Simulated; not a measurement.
# Polarisability and absorbance of two-dimensional TiI2 (model structure)

A sheet has no bulk dielectric constant, so the results for TiI2 (model structure) are given per area. The structure is a model built here, which may or may not match a known phase.

Calculated with an electronic-structure code; DFT, PBE, plane-wave PAW, default files, scalar-relativistic, independent-particle optical response without local fields.

### 1. The structure

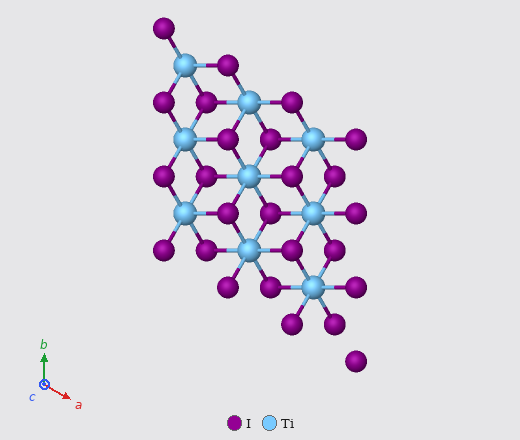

The cell as given, from above (iodine purple, titanium blue). 3×3×1 cells are drawn. Bonds to atoms that aren't drawn are left out. Some periodic images of atoms are drawn too.

The cell holds 3 atoms: 2 I and 1 Ti. Cell: a = 3.939 Å, b = 3.939 Å, c = 30.847 Å, α = 90.0°, β = 90.0°, γ = 120.0°. All Br replaced by I in a single layer of TiBr2. Vacuum lies along c. The height across the vacuum is the one that the program set for its solve, not the one typed.

### 2. Relaxation

The structure was built or cut out here, so it is relaxed before any spectrum is computed.

This step: DFT, PBE, plane-wave PAW, default files, scalar-relativistic, relaxation.

The input, input.yaml:

```yaml
crystal:
  lattice:
    - [3.9392795, 0.0, 0.0]
    - [-1.96963975, 3.41151612, 0.0]
    - [0.0, 0.0, 19.246]
  atoms:
    - { symbol: I, position: [0.0, 0.0, 0.59153936] }
    - { symbol: I, position: [0.66666667, 0.33333333, 0.40846064] }
    - { symbol: Ti, position: [0.33333333, 0.66666667, 0.5] }
  periodic: [true, true, false]
kpoints:
  mp_grid: { grid: [7, 7, 1] }
scf:
  occupations: { method: fermi_dirac, width: 0.05 }
hamiltonian:
  xc: pbe
  pseudopotentials: { kind: paw }
output:
  forces: true
  stress: true
relax:
  f_tol: 0.02
  max_steps: 50
  cell: {}
```

Started as:

```console
dft run input.yaml --threads 4 --pin off --max-ram 8192MiB --backend cpu --events-out ev --progress --plain --runs-dir out
```

Numbers of over 12 decimals in the logs are rounded to 6 here.

What it wrote:

```text
Warning: crystal.periodic: the lattice vector that does not repeat stood 0.000° off the slab's normal, 19.246 Å along it as the deck builds it. The run solves the slab on a vector along the normal, 30.847 Å long, with every atom where it was (on the deck's vector they left 15.72 Å outside them, and the widest stretch free of ions among them is 1.76 Å). A fractional position that the run reports is one of the run's ce [...]
crystal.periodic: the lattice vector that does not repeat stood 0.000° off the slab's normal, 19.246 Å along it as the deck builds it. The run solves the slab on a vector along the normal, 30.847 Å long, with every atom where it was (on the deck's vector they left 15.72 Å outside them, and the widest stretch free of ions among them is 1.76 Å). A fractional position that the run reports is one of the run's cell, which [...]
Engine: dft, x86_64-unknown-linux-gnu
Pseudopotentials: kind: paw
Pseudopotential: I, paw, valence charge 17, recommended cutoff 420 eV (normal), I.paw
Pseudopotential: Ti, paw, valence charge 12, recommended cutoff 420 eV (normal), Ti.paw
Functional definition: PBE
  parameter kappa = 0.804
  parameter beta = 0.066725
  exchange = pbe_x(kappa = kappa, mu = beta*pi^2/3)
  correlation = pbe_c(beta = beta)
Crystal: 3 atoms, lattice volume = 414.551 Å³
Basis set: ecut = 420 eV, 8203 PW (Γ), exchange–correlation on 54×54×432 points (8 copies of the dense FFT grid, shifted against one another)
Bands: 28, of which v1, the nominal top of the filled ones, is band 23 counted from 1 (22 counted from 0)
Symmetry: 12 space group operations
Space group: P-3m1 (ITA 164), of the structure as read, at distance tolerance 7.5e-5 Å
k-points: 8 of 49
Non-local potential: I, projectors of the file, l = 0: 2, l = 1: 2, l = 2: 2, l = 3: 2
Non-local potential: Ti, projectors of the file, l = 0: 3, l = 1: 2, l = 2: 3, l = 3: 1
PAW form: soft (Blöchl's): semilocal exchange-correlation on the pseudo side does not see the compensation charge
PAW one-centre angular grid: I, 590 points (default); XC on 64 Gauss nodes
PAW one-centre angular grid: Ti, 590 points (default); XC on 64 Gauss nodes
Initial density: superposition of atomic densities (neutral atoms: chi_scale 0, normalization atom), corrected by the library's trained network
Initial wavefunctions: pseudopotential atomic-orbital guess
Functional: x = pbe(κ = 0.804, μ = 0.219515), c = pbe(β = 0.066725)
SCF iter   1: F=—  HF=-17527.300265 eV  |F-HF|=—  |Δ(HF+E_count)|=         —  Δρ=1.53e-3  dr2=4.10e-2  ethr=1.77e-3  ⟨swp⟩=14.2  Hψ=1494  notcnv=0
preconditioner: auto → LDOS  [metal: Δε(μ)=0.117 eV  Ē_g=7.353 eV  σ=0.050 eV  W_gap=0.47  n_scr=48 (ndim 8)  ℏωp=7.7 eV  f_vac=0.756  D(μ)=2.64/eV (n_scr^D=10)  β→1.0]
SCF iter   2: F=—  HF=-17527.297063 eV  |F-HF|=—  |Δ(HF+E_count)|=   3.20e-3  Δρ=1.31e-3  dr2=2.16e-2  ethr=8.91e-5  ⟨swp⟩=5.1  Hψ=647  notcnv=0
SCF iter   3: F=—  HF=-17527.292405 eV  |F-HF|=—  |Δ(HF+E_count)|=   4.66e-3  Δρ=4.25e-4  dr2=1.50e-3  ethr=4.69e-5  ⟨swp⟩=3.0  Hψ=486  notcnv=0
SCF iter   4: F=—  HF=-17527.292115 eV  |F-HF|=—  |Δ(HF+E_count)|=   2.90e-4  Δρ=9.08e-5  dr2=4.32e-5  ethr=3.26e-6  ⟨swp⟩=3.5  Hψ=533  notcnv=0
SCF iter   5: F=—  HF=-17527.292203 eV  |F-HF|=—  |Δ(HF+E_count)|=   8.82e-5  Δρ=3.33e-5  dr2=6.21e-6  ethr=9.39e-8  ⟨swp⟩=2.9  Hψ=334  notcnv=0
SCF iter   6: F=—  HF=-17527.292207 eV  |F-HF|=—  |Δ(HF+E_count)|=   3.97e-6  Δρ=1.15e-5  dr2=3.94e-7  ethr=1.35e-8  ⟨swp⟩=2.6  Hψ=333  notcnv=0
SCF iter   7: F=-17527.292207 eV  HF=-17527.292207 eV  |F-HF|=5.46e-8  |Δ(HF+E_count)|=   2.50e-7  Δρ=3.03e-6  dr2=2.14e-8  ethr=2.17e-10  ⟨swp⟩=7.5  Hψ=1033  notcnv=0
SCF 1 converged in 7 iterations: F = -17527.292207 eV  dr2 = 2.14e-8
  greatest PAW one-centre occupation: 0.999 electrons in one spin orbital (limit 2), on the I atom at site 1 (counted from 0), in its partial waves of l = 2
relax step   1: F+E_penalty+E_count = -17527.29220726 eV  Δ(F+E_penalty+E_count) = +0.000e0 eV  max|allowed force component| = 2.176e-1 eV/Å  Δτ_max = 0.0000 Å  P = -1.401 N/m  Ω = 414.551 Å³  fix = [c, alpha, beta]  reactions: c +0.000 N/m  (7 SCF iters, dr2 threshold 1.00e-7 eV, accepted)
Crystal: 3 atoms, lattice volume = 405.671 Å³
Basis set: ecut = 420 eV, 8035 PW (Γ), exchange–correlation on 54×54×432 points (8 copies of the dense FFT grid, shifted against one another)
Initial density: handed on by an earlier stage of this run
Initial wavefunctions: those handed on with the density
iter 1 solved again at ethr=8.59e-5 eV; its pass at ethr=3.10e-3 eV (dr2=3.95e-2 eV) is discarded
SCF iter   1: F=—  HF=-17527.316679 eV  |F-HF|=—  |Δ(HF+E_count)|=         —  Δρ=1.86e-3  dr2=4.00e-2  ethr=8.59e-5  ⟨swp⟩=2.1  Hψ=1578  notcnv=0
preconditioner: auto → LDOS  [metal: Δε(μ)=0.108 eV  Ē_g=7.496 eV  σ=0.050 eV  W_gap=0.43  n_scr=36 (ndim 8)  ℏωp=7.8 eV  f_vac=0.760  D(μ)=2.45/eV (n_scr^D=10)  β→1.0]
SCF iter   2: F=—  HF=-17527.312588 eV  |F-HF|=—  |Δ(HF+E_count)|=   4.09e-3  Δρ=1.09e-3  dr2=9.30e-3  ethr=8.59e-5  ⟨swp⟩=3.2  Hψ=398  notcnv=0
SCF iter   3: F=—  HF=-17527.310992 eV  |F-HF|=—  |Δ(HF+E_count)|=   1.60e-3  Δρ=4.28e-4  dr2=1.87e-3  ethr=2.02e-5  ⟨swp⟩=3.0  Hψ=519  notcnv=0
SCF iter   4: F=—  HF=-17527.310705 eV  |F-HF|=—  |Δ(HF+E_count)|=   2.87e-4  Δρ=1.36e-4  dr2=1.46e-4  ethr=4.06e-6  ⟨swp⟩=3.8  Hψ=494  notcnv=0
SCF iter   5: F=—  HF=-17527.310789 eV  |F-HF|=—  |Δ(HF+E_count)|=   8.41e-5  Δρ=5.74e-5  dr2=1.16e-5  ethr=3.18e-7  ⟨swp⟩=2.6  Hψ=273  notcnv=0
SCF iter   6: F=—  HF=-17527.310793 eV  |F-HF|=—  |Δ(HF+E_count)|=   4.46e-6  Δρ=1.13e-5  dr2=3.83e-7  ethr=2.52e-8  ⟨swp⟩=3.0  Hψ=360  notcnv=0
SCF iter   7: F=-17527.310794 eV  HF=-17527.310794 eV  |F-HF|=7.91e-8  |Δ(HF+E_count)|=   5.82e-7  Δρ=3.03e-6  dr2=2.18e-8  ethr=6.52e-10  ⟨swp⟩=7.0  Hψ=953  notcnv=0
SCF 2 converged in 7 iterations: F = -17527.310794 eV  dr2 = 2.18e-8
relax step   2: F+E_penalty+E_count = -17527.31079396 eV  Δ(F+E_penalty+E_count) = -1.859e-2 eV  max|allowed force component| = 1.532e-1 eV/Å  Δτ_max = 0.0428 Å  P = -0.245 N/m  Ω = 405.671 Å³  energy of the carried Pulay correction = +2.112e-4 eV  fix = [c, alpha, beta]  reactions: c -0.000 N/m  (7 SCF iters, dr2 threshold 3.00e-7 eV, accepted)
Crystal: 3 atoms, lattice volume = 398.818 Å³
Basis set: ecut = 420 eV, 7879 PW (Γ), exchange–correlation on 54×54×432 points (8 copies of the dense FFT grid, shifted against one another)
iter 1 solved again at ethr=2.64e-6 eV; its pass at ethr=3.10e-3 eV (dr2=1.21e-3 eV) is discarded
SCF iter   1: F=—  HF=-17527.319953 eV  |F-HF|=—  |Δ(HF+E_count)|=         —  Δρ=8.71e-4  dr2=1.34e-3  ethr=2.64e-6  ⟨swp⟩=3.1  Hψ=1778  notcnv=0
preconditioner: auto → LDOS  [insulator: Δε(μ)=0.154 eV  Ē_g=7.563 eV  σ=0.050 eV  W_gap=0.53  n_scr=36 (ndim 8)  ℏωp=7.9 eV  f_vac=0.757  D(μ)=2.21/eV (n_scr^D=8)  ε∞_Penn≈2.1  β→1.0]
SCF iter   2: F=—  HF=-17527.319923 eV  |F-HF|=—  |Δ(HF+E_count)|=   2.97e-5  Δρ=1.47e-4  dr2=2.45e-4  ethr=2.64e-6  ⟨swp⟩=2.5  Hψ=333  notcnv=0
SCF iter   3: F=—  HF=-17527.320023 eV  |F-HF|=—  |Δ(HF+E_count)|=   1.00e-4  Δρ=1.31e-4  dr2=1.55e-4  ethr=5.32e-7  ⟨swp⟩=3.0  Hψ=454  notcnv=0
SCF iter   4: F=—  HF=-17527.319986 eV  |F-HF|=—  |Δ(HF+E_count)|=   3.70e-5  Δρ=3.29e-5  dr2=6.05e-6  ethr=3.37e-7  ⟨swp⟩=3.0  Hψ=448  notcnv=0
SCF iter   5: F=—  HF=-17527.319989 eV  |F-HF|=—  |Δ(HF+E_count)|=   2.51e-6  Δρ=1.11e-5  dr2=5.85e-7  ethr=1.32e-8  ⟨swp⟩=3.1  Hψ=485  notcnv=0
SCF iter   6: F=-17527.319989 eV  HF=-17527.319989 eV  |F-HF|=5.32e-8  |Δ(HF+E_count)|=   5.88e-7  Δρ=2.33e-6  dr2=2.04e-8  ethr=6.52e-10  ⟨swp⟩=7.2  Hψ=930  notcnv=0
SCF 3 converged in 6 iterations: F = -17527.319989 eV  dr2 = 2.04e-8
relax step   3: F+E_penalty+E_count = -17527.31998937 eV  Δ(F+E_penalty+E_count) = -9.195e-3 eV  max|allowed force component| = 3.026e-2 eV/Å  Δτ_max = 0.0338 Å  P = -0.160 N/m  Ω = 398.818 Å³  energy of the carried Pulay correction = +3.773e-4 eV  fix = [c, alpha, beta]  reactions: c -0.000 N/m  (6 SCF iters, dr2 threshold 3.00e-7 eV, accepted)
[...]
relax step   4: F+E_penalty+E_count = -17527.32112534 eV  Δ(F+E_penalty+E_count) = -1.136e-3 eV  max|allowed force component| = 1.287e-4 eV/Å  Δτ_max = 0.0119 Å  P = -0.043 N/m  Ω = 395.476 Å³  energy of the carried Pulay correction = +4.594e-4 eV  fix = [c, alpha, beta]  reactions: c -0.000 N/m  (6 SCF iters, dr2 threshold 5.72e-8 eV, accepted)
Initial wavefunctions: pseudopotential atomic-orbital guess (no wavefunctions were taken with the density)
iter 1 solved again at ethr=2.10e-7 eV; its pass at ethr=3.10e-3 eV (dr2=9.66e-5 eV) is discarded
SCF iter   1: F=—  HF=-17527.320542 eV  |F-HF|=—  |Δ(HF+E_count)|=         —  Δρ=1.91e-5  dr2=2.31e-7  ethr=2.10e-7  ⟨swp⟩=6.0  Hψ=2384  notcnv=0
preconditioner: auto → LDOS  [insulator: Δε(μ)=0.147 eV  Ē_g=7.552 eV  σ=0.050 eV  W_gap=0.52  n_scr=36 (ndim 8)  ℏωp=7.9 eV  f_vac=0.756  D(μ)=2.18/eV (n_scr^D=8)  ε∞_Penn≈2.1  β→1.0]
SCF iter   2: F=—  HF=-17527.320613 eV  |F-HF|=—  |Δ(HF+E_count)|=   7.09e-5  Δρ=6.90e-6  dr2=1.46e-7  ethr=5.03e-10  ⟨swp⟩=4.1  Hψ=556  notcnv=0
SCF iter   3: F=—  HF=-17527.320613 eV  |F-HF|=—  |Δ(HF+E_count)|=   8.42e-8  Δρ=2.10e-6  dr2=9.46e-9  ethr=3.17e-10  ⟨swp⟩=2.9  Hψ=425  notcnv=0
SCF iter   4: F=—  HF=-17527.320613 eV  |F-HF|=—  |Δ(HF+E_count)|=   2.61e-8  Δρ=6.50e-7  dr2=1.94e-9  ethr=2.06e-11  ⟨swp⟩=3.0  Hψ=511  notcnv=0
SCF iter   5: F=—  HF=-17527.320613 eV  |F-HF|=—  |Δ(HF+E_count)|=   8.60e-9  Δρ=2.93e-7  dr2=3.46e-10  ethr=4.21e-12  ⟨swp⟩=3.4  Hψ=480  notcnv=0
SCF iter   6: F=—  HF=-17527.320613 eV  |F-HF|=—  |Δ(HF+E_count)|=   1.38e-9  Δρ=9.03e-8  dr2=4.95e-11  ethr=1.00e-12  ⟨swp⟩=3.8  Hψ=485  notcnv=0
SCF iter   7: F=-17527.320613 eV  HF=-17527.320613 eV  |F-HF|=7.28e-12  |Δ(HF+E_count)|=   1.06e-9  Δρ=2.42e-8  dr2=2.34e-12  ethr=1.00e-12  ⟨swp⟩=9.0  Hψ=1288  notcnv=0
SCF 5 converged in 7 iterations: F = -17527.320613 eV  dr2 = 2.34e-12
relax step   5: F+E_penalty+E_count = -17527.32061279 eV  Δ(F+E_penalty+E_count) = +5.126e-4 eV  max|allowed force component| = 2.319e-4 eV/Å  Δτ_max = 0.0000 Å  P = -0.041 N/m  Ω = 395.476 Å³  fix = [c, alpha, beta]  reactions: c -0.000 N/m  stress off target by 4.08e-2 N/m on what of the cell is left free  SCF on the basis re-selected at this cell (its energy is not comparable with the rows above)  (7 SCF iters)
basis re-selected at this cell: Δ(F+E_penalty+E_count) = +5.126e-4 eV, ΔP = +0.003 N/m vs the last step (what re-selecting the basis moved, of the pressure what is left beyond the Pulay correction that the steps carried, after the strain that the cell walked since its last selection, with what the two solves' SCF thresholds leave and, on support functions, any second-order correction that the steps lacked; it is no m [...]
SCF converged after 7 iterations
Free energy (F): -17527.320613 eV
Harris-Foulkes:  -17527.320613 eV  (|F-HF|=7.28e-12)
Internal energy: -17527.301399 eV  (E = F + TS)
E sigma→0 (E₀):  -17527.311006 eV
Entropy (-TS):   -0.019214 eV (-6.405 meV/atom)
Fermi energy:    -3.523264 eV
--- Per-component energies (eV) ---
  E_band       = -1521.042581
  E_kinetic    = 649.904592
  E_local      = -92233.644574  (includes V_loc(G=0)·N_el)
  E_nonlocal   = -170.349354
  E_hartree    = 45808.812381
  E_xc         = -352.953015
  E_vxc        = -378.399751  (∫ρ·V_xc dr)
  E_paw        = -10681.668399  (= ΣΔE_a)
  E_vpaw       = -1006.178374  (= ΣTr[D̂ρ^β])
  E_aug_tail   = 0.000108  (compensation charges beyond the density's cutoff)
  E_ewald      = 39452.596862
  E_smearing   = -0.019214  (= −TS)
  E_closure    = -0.000000  (closes the sum)
  Σ components = -17527.320613   (vs F -17527.320613, Δ=0.00e0)
--- Forces (eV/Å), atoms counted from 1 ---
  atom   1  I     -0.00000000     0.00000000     0.00023194
  atom   2  I     -0.00000000    -0.00000000    -0.00023194
  atom   3  Ti     0.00000000     0.00000000     0.00000000
  max |Σ_I F_I| component: 1.73e-18 eV/Å
--- 2D stress c σ (N/m, compression-positive) ---
       -0.040756      -0.000000       0.000000
       -0.000000      -0.040756      -0.000000
        0.000000      -0.000000      -0.000000
  P = ½ c Tr σ = -0.0408 N/m
--- Relaxed structure (4 steps of the walk, 4 accepted, 1 SCFs on fresh bases) ---
  F+E_penalty+E_count = -17527.32061279 eV   max|allowed force component| = 2.319e-4 eV/Å   (the final SCF, on the basis selected at the relaxed cell)
  cell:  # Å, volume = 395.4761 Å³
    - [3.847582, 0, 0]
    - [-1.923791, 3.332104, 0]
    - [0, 0, 30.84706609024]
  atoms:
    - { symbol: I, position: [0, 0, 0.369164] }
    - { symbol: I, position: [0.666667, 0.333333, 0.254753] }
    - { symbol: Ti, position: [0.333333, 0.666667, 0.311958] }
```

Wall time 3.8 s (4 threads of AMD EPYC 9R45, shared host); peak memory 0.79 GiB; 11 s of CPU time.

With the open boundary the program solves in a cell lengthened to 30.8 Å along the normal; volumes below are of that cell.

Step by step:

```tsv
step	energy less that of the first step (eV)	largest force component (eV/Å)	volume (Å³)
1	0.0000	0.2176	414.55
2	-0.0186	0.1532	405.67
3	-0.0278	0.0303	398.82
4	-0.0289	0.0001	395.48
5*	-0.0284	0.0002	395.48
```

Relaxation steps marked * repeat the geometry before them on a plane-wave basis chosen anew for their cell, so energy and pressure can jump there.

The run keeps the 12 symmetry operations that it works with, so distortions that break them were not tested.

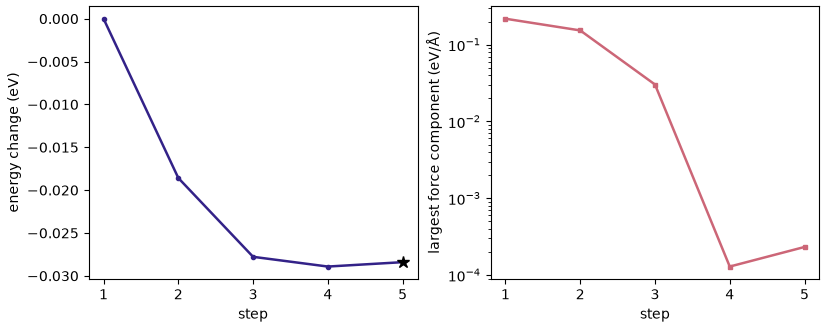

Energy and largest force along the relaxation. Stars mark steps on a basis chosen anew.

```tsv
cell as run	before	after	change
a (Å)	3.939	3.848	-2.3 %
b (Å)	3.939	3.848	-2.3 %
```

Final coordinates:

```
I Ti
1.0
     3.84758    0.00000    0.00000
    -1.92379    3.33210    0.00000
     0.00000    0.00000   30.84707
I Ti
2 1
Direct
  0.00000 0.00000 0.36916
  0.66667 0.33333 0.25475
  0.33333 0.66667 0.31196
```

The relaxation ends with a largest force component of 2.3e-4 eV/Å.

[end of part 1 of 2]

[Logs are printed without paths, hosts, clocks, repeated set-up lines and the standing remarks that a program may print on its own settings, such as how far it seeks lower states.]

[Hosts, paths, dates, database ids (printed as entryN), source tags and the programs' standing remarks are cut or masked in the printed files.]
